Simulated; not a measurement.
Single-point calculation, with input and output: La$_{2}$Gd$_{3}$Y$_{3}$Br$_{8}$O$_{8}$ (part 1 of 2)

System: La$_{2}$Gd$_{3}$Y$_{3}$Br$_{8}$O$_{8}$ (24 atoms in the cell).
Method: DFT, PBE, plane waves, PAW, Ueff = 1 eV on Y d, spin-polarised.

The structure derives from a Materials Project entry. Figures and captions count atoms from 1; the log counts them from 0 in places.

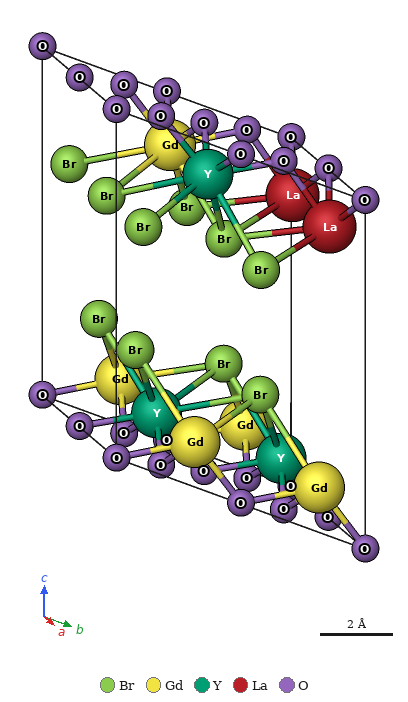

Figure 1. The structure as given in the input (ball-and-stick view of the cell of the calculation, seen slightly off an axis). An atom can appear more than once, as a periodic image.

Input file
```yaml
crystal:
  lattice:
    - [7.8605612056, 5.75974e-05, 0.0015203438]
    - [5.76434e-05, 7.8657528267, -0.0013464484]
    - [0.001756125, -3.9344559371, 9.2528736945]
  atoms:
    - { symbol: Br, position: [0.2535399237, 0.1528304822, 0.3052243616] }
    - { symbol: Br, position: [0.7472996531, 0.1524670662, 0.3047826767] }
    - { symbol: Br, position: [0.25303463, 0.6537793752, 0.3071255745] }
    - { symbol: Br, position: [0.7479868069, 0.6538507443, 0.307599395] }
    - { symbol: Br, position: [-0.0010558973, 0.1093672252, 0.691942061] }
    - { symbol: Br, position: [0.5020004934, 0.1096080084, 0.6920034019] }
    - { symbol: Br, position: [-0.0010165721, 0.5824847204, 0.6919387077] }
    - { symbol: Br, position: [0.5020230467, 0.5823297261, 0.6919928497] }
    - { symbol: Gd, position: [0.250678252, 0.4390262506, 0.8779535505], spin: 7.0 }
    - { symbol: "Y", position: [0.7504187487, 0.4426826189, 0.8852926843] }
    - { symbol: "Y", position: [0.5004489982, 0.3107195887, 0.1214616482] }
    - { symbol: Gd, position: [0.0003877633, 0.3143775554, 0.1287026755], spin: 7.0 }
    - { symbol: "Y", position: [0.5004475237, 0.8110461023, 0.1214723042] }
    - { symbol: Gd, position: [0.0003818898, 0.8146174061, 0.1287141362], spin: 7.0 }
    - { symbol: La, position: [0.2505384469, 0.9313552422, 0.8626421523] }
    - { symbol: La, position: [0.7505358915, 0.9313305042, 0.8626150862] }
    - { symbol: O, position: [0.2520492905, 0.2544615006, 0.0032985252] }
    - { symbol: O, position: [0.7489367009, 0.2554408851, 0.0030109185] }
    - { symbol: O, position: [0.2520448989, 0.7490177884, 0.0033032474] }
    - { symbol: O, position: [0.7489340541, 0.7477235055, 0.0030248727] }
    - { symbol: O, position: [0.5017445219, 0.5021336177, 0.0040875433] }
    - { symbol: O, position: [-0.0008133056, 0.5016848587, 0.0031937999] }
    - { symbol: O, position: [0.5006116678, 0.0014972954, 0.0028328538] }
    - { symbol: O, position: [0.0003664348, 0.0012567221, 0.0023477615] }
basis:
  ecutwfc: 420
kpoints:
  mp_grid: { grid: [2, 2, 2] }
hamiltonian:
  xc: pbe
  hubbard: { sites: [{ species: "Y", l: d, u_eff: 1.0 }], double_counting: amf }
scf:
  occupations: { method: gaussian, width: 0.02 }
  lower_state_search: "off"
output:
  forces: true
  eigenvalues: true
  stress: true
magnetization:
  spin_polarized: true
```

Hardware: 8 threads of Arm Neoverse V2, 24 GiB of memory available, shared host.

Run as:
```bash
dft run input.yaml --threads 8 --pin off --max-ram 14336MiB --backend cpu --events-out ev --progress --plain --runs-dir out
```

What the program printed
```
Br: projections on atomic orbitals take those of the free atom [Ar 3d10] 4s2 4p5, of charge +0.00 (hamiltonian.pseudopotentials.projection_atoms); the dataset's partial waves leave at most 2.8e-6 of an orbital's norm unspanned inside its sphere
Gd: projections on atomic orbitals take those of the free atom [Kr 4d10] 4f7 5s2 5p6 5d1 6s2, of charge +0.00 (hamiltonian.pseudopotentials.projection_atoms); the dataset's partial waves leave at most 2.5e-4 of an orbital's norm unspanned inside its sphere
Y: projections on atomic orbitals take those of the free atom [Ar 3d10] 4s2 4p6 4d1 5s2, of charge +0.00 (hamiltonian.pseudopotentials.projection_atoms); the dataset's partial waves leave at most 3.7e-6 of an orbital's norm unspanned inside its sphere
La: projections on atomic orbitals take those of the free atom [Kr 4d10] 4f0 5s2 5p6 5d1 6s2, of charge +0.00 (hamiltonian.pseudopotentials.projection_atoms); the dataset's partial waves leave at most 1.9e-5 of an orbital's norm unspanned inside its sphere
O: projections on atomic orbitals take those of the free atom [He] 2s2 2p4, of charge +0.00 (hamiltonian.pseudopotentials.projection_atoms); the dataset's partial waves leave at most 1.9e-8 of an orbital's norm unspanned inside its sphere
Engine: dft, aarch64-unknown-linux-gnu
Pseudopotentials: kind: paw
Pseudopotential: Br, paw, valence charge 7, recommended cutoff 420 eV (normal), Br.paw
Pseudopotential: Gd, paw, valence charge 18, recommended cutoff 420 eV (normal), Gd.paw
Pseudopotential: Y, paw, valence charge 11, recommended cutoff 420 eV (normal), Y.paw
Pseudopotential: La, paw, valence charge 11, recommended cutoff 420 eV (normal), La.paw
Pseudopotential: O, paw, valence charge 6, recommended cutoff 420 eV (normal), O.paw
Functional definition: PBE
  parameter kappa = 0.804
  parameter beta = 0.06672455060314922
  exchange = pbe_x(kappa = kappa, mu = beta*pi^2/3)
  correlation = pbe_c(beta = beta)
Crystal: 24 atoms, lattice volume = 572.056 Å³
Basis set: ecut = 420 eV, 11227 PW (Γ), exchange–correlation on 108×108×144 points (8 copies of the dense FFT grid, shifted against one another)
Bands: 141, of which v1, the nominal top of the filled ones, is band 107 counted from 1 (106 counted from 0)
Symmetry: 1 space group operations
Space group: P1 (ITA 1), of the structure as read, at distance tolerance 8.3e-5 Å
Magnetic group: BNS 1.1 (UNI 1), of the structure as read, at distance tolerance 8.3e-5 Å
k-points: 8
Non-local potential: Br, projectors of the file, l = 0: 2, l = 1: 2, l = 2: 2
Non-local potential: Gd, projectors of the file, l = 0: 3, l = 1: 2, l = 2: 2, l = 3: 3
Non-local potential: Y, projectors of the file, l = 0: 3, l = 1: 2, l = 2: 2, l = 3: 1
Non-local potential: La, projectors of the file, l = 0: 3, l = 1: 2, l = 2: 2, l = 3: 3
Non-local potential: O, projectors of the file, l = 0: 2, l = 1: 2, l = 2: 1
PAW form: soft (Blöchl's): semilocal exchange-correlation on the pseudo side does not see the compensation charge
PAW one-centre angular grid: Br, 110 points (default); XC on 64 Gauss nodes
PAW one-centre angular grid: Gd, 590 points (default); XC on 64 Gauss nodes
PAW one-centre angular grid: Y, 590 points (default); XC on 64 Gauss nodes
PAW one-centre angular grid: La, 590 points (default); XC on 64 Gauss nodes
PAW one-centre angular grid: O, 110 points (default); XC on 64 Gauss nodes
Initial density: superposition of atomic densities (chi_scale 0.1, normalization cell, long waves kept (reshape's long-wave potential 0.17 eV rms))
Starting moments: Σ|m| = 21 μB on 3 of 24 sites
Initial wavefunctions: pseudopotential atomic-orbital guess
Functional: x = pbe(κ = 0.804, μ = 0.2195149727645171), c = pbe(β = 0.06672455060314922)
SCF iter   1: F=—  HF=-78964.460655 eV  |F-HF|=—  |Δ(HF+E_count)|=         —  Δρ=3.53e-1 (↑1.22e-1 ↓3.53e-1)  dr2=2.09e3  dr2_m=8.22e1  M=2.913 μB ∫|m|=3.765 μB  β_m=0.02  ethr=3.10e-3  ⟨swp⟩=7.8  Hψ=9059  notcnv=0  defer=6
Mixer restart at iter 1: flushing history
preconditioner: auto → Kerker (q_TF=auto, 2.314 Å⁻¹)  [metal: Δε(μ)=0.003 eV  Ē_g=9.067 eV  σ=0.020 eV  W_gap=0.07  n_scr=116 (ndim 8)  ℏωp=20.1 eV  f_vac=0.104  D(μ)=43.10/eV (n_scr^D=486)]
spin=Collinear: Kerker preconditioning applied to the charge; magnetization (m = ρ↑ − ρ↓) channel mixes plain (no charge-response kernel on spin).
SCF iter   2: F=—  HF=-78921.452581 eV  |F-HF|=—  |Δ(HF+E_count)|=    4.30e1  Δρ=3.29e-1 (↑1.15e-1 ↓3.29e-1)  dr2=1.88e3  dr2_m=7.18e1  M=3.026 μB ∫|m|=3.805 μB  β_m=0.03  ethr=3.10e-3  ⟨swp⟩=2.0  Hψ=4248  notcnv=0  defer=315
Mixer restart at iter 2: flushing history
SCF iter   3: F=—  HF=-78899.680312 eV  |F-HF|=—  |Δ(HF+E_count)|=    2.18e1  Δρ=1.11e-1 (↑1.00e-1 ↓1.11e-1)  dr2=6.01e1  dr2_m=5.57e1  M=21.000 μB ∫|m|=21.254 μB  β_m=0.18  ethr=3.10e-3  ⟨swp⟩=3.9  Hψ=4526  notcnv=0  defer=395
Mixer restart at iter 3: flushing history
SCF iter   4: F=—  HF=-78898.358400 eV  |F-HF|=—  |Δ(HF+E_count)|=    1.32e0  Δρ=9.19e-2 (↑8.34e-2 ↓9.19e-2)  dr2=5.41e1  dr2_m=3.80e1  M=21.000 μB ∫|m|=21.171 μB  β_m=0.36  ethr=3.10e-3  ⟨swp⟩=2.0  Hψ=3807  notcnv=0  defer=272
Mixer restart at iter 4: flushing history
SCF iter   5: F=—  HF=-78895.496658 eV  |F-HF|=—  |Δ(HF+E_count)|=    2.86e0  Δρ=6.48e-2 (↑5.71e-2 ↓6.48e-2)  dr2=4.32e1  dr2_m=1.77e1  M=21.000 μB ∫|m|=21.094 μB  β_m=0.67  ethr=3.10e-3  ⟨swp⟩=2.0  Hψ=3944  notcnv=0  defer=272
Mixer restart at iter 5: flushing history
SCF iter   6: F=—  HF=-78891.292599 eV  |F-HF|=—  |Δ(HF+E_count)|=    4.20e0  Δρ=3.25e-2 (↑2.55e-2 ↓3.25e-2)  dr2=2.96e1  dr2_m=3.25e0  M=21.000 μB ∫|m|=21.036 μB  β_m=0.80  ethr=3.10e-3  ⟨swp⟩=2.5  Hψ=4358  notcnv=0  defer=276
Mixer restart at iter 6: flushing history
SCF iter   7: F=—  HF=-78892.005804 eV  |F-HF|=—  |Δ(HF+E_count)|=   7.13e-1  Δρ=1.68e-2 (↑1.34e-2 ↓1.68e-2)  dr2=2.08e1  dr2_m=3.99e-1  M=21.000 μB ∫|m|=21.037 μB  β_m=0.30  ethr=3.10e-3  ⟨swp⟩=2.0  Hψ=2998  notcnv=0  defer=276
Mixer restart at iter 7: flushing history
spin-set hold released at iteration 7 (site moments contracting): the magnetisation degrees of freedom join the quasi-Newton model from the next iteration; the mixer history was flushed
SCF iter   8: F=—  HF=-78896.328410 eV  |F-HF|=—  |Δ(HF+E_count)|=    4.32e0  Δρ=1.38e-2 (↑1.07e-2 ↓1.38e-2)  dr2=1.45e1  dr2_m=3.01e-1  M=21.000 μB ∫|m|=21.031 μB  β_m=0.65  ethr=3.10e-3  ⟨swp⟩=2.0  Hψ=3499  notcnv=0  defer=281
SCF iter   9: F=—  HF=-78899.139200 eV  |F-HF|=—  |Δ(HF+E_count)|=    2.81e0  Δρ=4.43e-3 (↑4.43e-3 ↓3.64e-3)  dr2=3.94e0  dr2_m=9.56e-3  M=21.000 μB ∫|m|=21.072 μB  β_m=0.74  ethr=3.10e-3  ⟨swp⟩=3.5  Hψ=4343  notcnv=0  defer=290
SCF iter  10: F=—  HF=-78898.841223 eV  |F-HF|=—  |Δ(HF+E_count)|=   2.98e-1  Δρ=3.00e-3 (↑3.00e-3 ↓2.94e-3)  dr2=2.59e0  dr2_m=8.19e-4  M=21.000 μB ∫|m|=21.054 μB  β_m=0.87  ethr=1.85e-3  ⟨swp⟩=2.1  Hψ=2440  notcnv=0  defer=291
SCF iter  11: F=—  HF=-78898.406917 eV  |F-HF|=—  |Δ(HF+E_count)|=   4.34e-1  Δρ=4.52e-3 (↑4.35e-3 ↓4.52e-3)  dr2=7.56e-1  dr2_m=3.66e-4  M=21.000 μB ∫|m|=21.085 μB  β_m=0.73  ethr=1.21e-3  ⟨swp⟩=4.3  Hψ=4169  notcnv=0  defer=307
SCF iter  12: F=—  HF=-78898.234744 eV  |F-HF|=—  |Δ(HF+E_count)|=   1.72e-1  Δρ=1.78e-3 (↑1.33e-3 ↓1.78e-3)  dr2=1.33e-1  dr2_m=5.72e-4  M=21.000 μB ∫|m|=21.051 μB  β_m=0.81  ethr=3.55e-4  ⟨swp⟩=4.2  Hψ=4132  notcnv=0  defer=304
SCF iter  13: F=—  HF=-78898.240074 eV  |F-HF|=—  |Δ(HF+E_count)|=   5.33e-3  Δρ=6.36e-4 (↑6.36e-4 ↓6.15e-4)  dr2=1.40e-2  dr2_m=2.97e-5  M=21.000 μB ∫|m|=21.063 μB  β_m=0.78  ethr=6.24e-5  ⟨swp⟩=4.2  Hψ=4271  notcnv=0  defer=305
preconditioner: auto → Resta (q_TF=auto, 2.314 Å⁻¹)  ε∞=4.1  [insulator: Δε(μ)=2.998 eV  Ē_g=12.302 eV  σ=0.020 eV  W_gap=1.00  n_scr=116 (ndim 8)  ℏωp=21.8 eV  f_vac=0.135  D(μ)=0.00/eV (n_scr^D=0)  ε∞_Penn≈4.1]
spin=Collinear: Resta preconditioning applied to the charge; magnetization (m = ρ↑ − ρ↓) channel mixes plain (no charge-response kernel on spin).
SCF iter  14: F=—  HF=-78898.242874 eV  |F-HF|=—  |Δ(HF+E_count)|=   2.80e-3  Δρ=3.74e-4 (↑3.74e-4 ↓3.69e-4)  dr2=3.45e-3  dr2_m=3.90e-5  M=21.000 μB ∫|m|=21.060 μB  β_m=0.84  ethr=6.59e-6  ⟨swp⟩=3.1  Hψ=4102  notcnv=0  defer=304
SCF iter  15: F=—  HF=-78898.244019 eV  |F-HF|=—  |Δ(HF+E_count)|=   1.15e-3  Δρ=1.55e-4 (↑1.55e-4 ↓1.53e-4)  dr2=7.95e-4  dr2_m=9.05e-6  M=21.000 μB ∫|m|=21.061 μB  β_m=0.86  ethr=1.62e-6  ⟨swp⟩=2.4  Hψ=3889  notcnv=0  defer=304
SCF iter  16: F=—  HF=-78898.244482 eV  |F-HF|=—  |Δ(HF+E_count)|=   4.63e-4  Δρ=1.61e-4 (↑1.59e-4 ↓1.61e-4)  dr2=5.65e-4  dr2_m=5.66e-6  M=21.000 μB ∫|m|=21.062 μB  β_m=0.66  ethr=3.73e-7  ⟨swp⟩=2.4  Hψ=3897  notcnv=0  defer=304
SCF iter  17: F=—  HF=-78898.244427 eV  |F-HF|=—  |Δ(HF+E_count)|=   5.45e-5  Δρ=2.62e-5 (↑2.25e-5 ↓2.62e-5)  dr2=1.85e-5  dr2_m=1.04e-6  M=21.000 μB ∫|m|=21.062 μB  β_m=0.81  ethr=2.65e-7  ⟨swp⟩=2.1  Hψ=3414  notcnv=0  defer=304
SCF iter  18: F=—  HF=-78898.244587 eV  |F-HF|=—  |Δ(HF+E_count)|=   1.59e-4  Δρ=9.39e-6 (↑9.39e-6 ↓8.74e-6)  dr2=2.54e-6  dr2_m=3.14e-8  M=21.000 μB ∫|m|=21.062 μB  β_m=0.88  ethr=8.71e-9  ⟨swp⟩=2.1  Hψ=3431  notcnv=0  defer=304
SCF iter  19: F=—  HF=-78898.244589 eV  |F-HF|=—  |Δ(HF+E_count)|=   1.76e-6  Δρ=8.14e-6 (↑8.14e-6 ↓7.50e-6)  dr2=1.36e-6  dr2_m=3.85e-9  M=21.000 μB ∫|m|=21.062 μB  β_m=0.70  ethr=1.19e-9  ⟨swp⟩=2.1  Hψ=3626  notcnv=0  defer=304
SCF iter  20: F=-78898.244588 eV  HF=-78898.244588 eV  |F-HF|=5.54e-8  |Δ(HF+E_count)|=   2.36e-7  Δρ=1.74e-6 (↑1.74e-6 ↓1.44e-6)  dr2=6.54e-8  dr2_m=2.30e-9  M=21.000 μB ∫|m|=21.062 μB  ethr=4.69e-11  ⟨swp⟩=17.8  Hψ=16333  notcnv=0
SCF 1 converged in 20 iterations: F = -78898.244588 eV  dr2 = 6.54e-8
  greatest PAW one-centre occupation: 0.999 electrons in one spin orbital (limit 2), on the Gd atom at site 8 (counted from 0), in its partial waves of l = 0
```

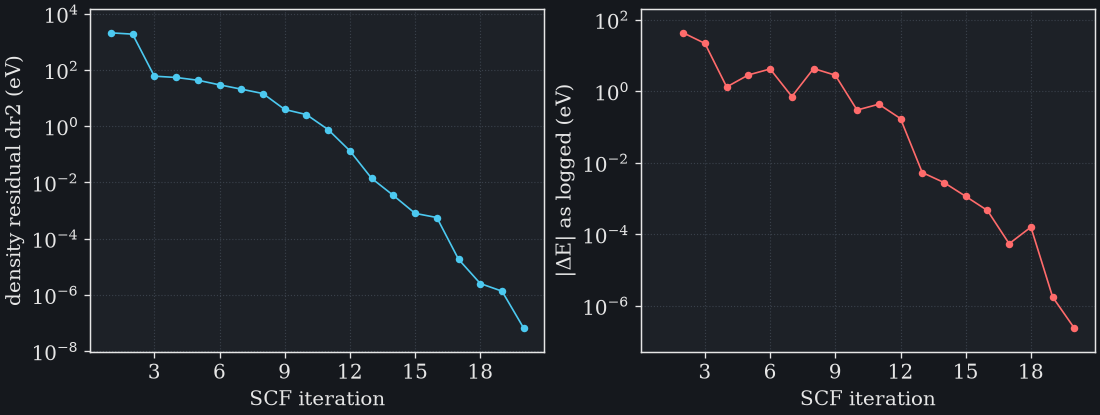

Figure 2. Convergence of the self-consistent field: density residual dr2 and size of the energy change against the SCF iteration. The residual falls at every step.

```
SCF converged after 20 iterations
Magnetization: 21.0000 μB (117.0000 up, 96.0000 down)
Absolute magnetization: 21.0635 μB (∫|ρ↑−ρ↓|, with the PAW one-centre terms)
Spin contamination: 0.0228 ħ² per cell (⟨S²⟩ above its minimum at these occupations)
Per-site moments (μB) at R_I (Å): [(0.00020287464511733192, 1.3361875911311323), (-0.0003031825038371672, 1.3345928131403038), (0.0005574034155302202, 1.339313412080123), (0.00015123470558581366, 1.3391154823466036), (0.0009279171721211422, 1.3266220728292601), (0.00017693100223371155, 1.3249294246347463), (0.0009269051667125533, 1.3264657159473936), (0.00017675643111190984, 1.324991389393927), (6.779280593224329, 0.9341047690225609), (0.00014002244493287964, 0.9163323393130448), (0.0001338980883920173, 0.9232898168626354), (6.788124549319128, 0.9423536299707116), (0.00013402702281500398, 0.9233102086784194), (6.7881698489671916, 0.9424029388653989), (0.0011886433333316135, 0.9705505809804686), (0.0007160408783788804, 0.9700265636140747), (0.007550007021941802, 0.9232898168626354), (0.00462280565501962, 0.9163649744314486), (0.007552299115944258, 0.9233102086784194), (0.004623435771094261, 0.9163323393130448), (0.004884695778518844, 0.9248943202744774), (0.011172330394775524, 0.9237971732520804), (0.0012821609411833193, 0.9284607903293476), (0.0077277875626410395, 0.9433463897775134)]
Free energy (F): -78898.244588 eV
Harris-Foulkes:  -78898.244588 eV  (|F-HF|=5.54e-8)
Internal energy: -78898.244588 eV  (E = F + TS)
E sigma→0 (E₀):  -78898.244588 eV
Fermi energy:    6.695467 eV
--- Per-component energies (eV) ---
  E_band       = -1022.276139
  E_kinetic    = 4984.666032
  E_local      = -26304.297903  (includes V_loc(G=0)·N_el)
  E_nonlocal   = 2155.375553
  E_hartree    = 11185.012779
  E_xc         = -4217.307698
  E_vxc        = -3249.165353  (∫ρ·V_xc dr)
  E_hubbard    = -0.018325  (on-site DFT+U / exact-exchange correction)
  E_vhub       = -0.036649  (the Hubbard potential's part of the band-sum identity)
  E_paw        = -57896.747580  (= ΣΔE_a)
  E_vpaw       = -978.859050  (= ΣTr[D̂ρ^β])
  E_aug_tail   = 0.019483  (compensation charges beyond the density's cutoff)
  E_ewald      = -8804.946930
  E_smearing   = -0.000000  (= −TS)
  E_closure    = 0.000000  (closes the sum)
  Σ components = -78898.244588   (vs F -78898.244588, Δ=0.00e0)
DFT+U double counting: amf (around mean field; hamiltonian.hubbard.double_counting)
```

Time and hardware: the run behind this (24 atoms in its input) took 25 s on 8 threads of Arm Neoverse V2. The machine was shared, so the time is rough. The program was a development build.
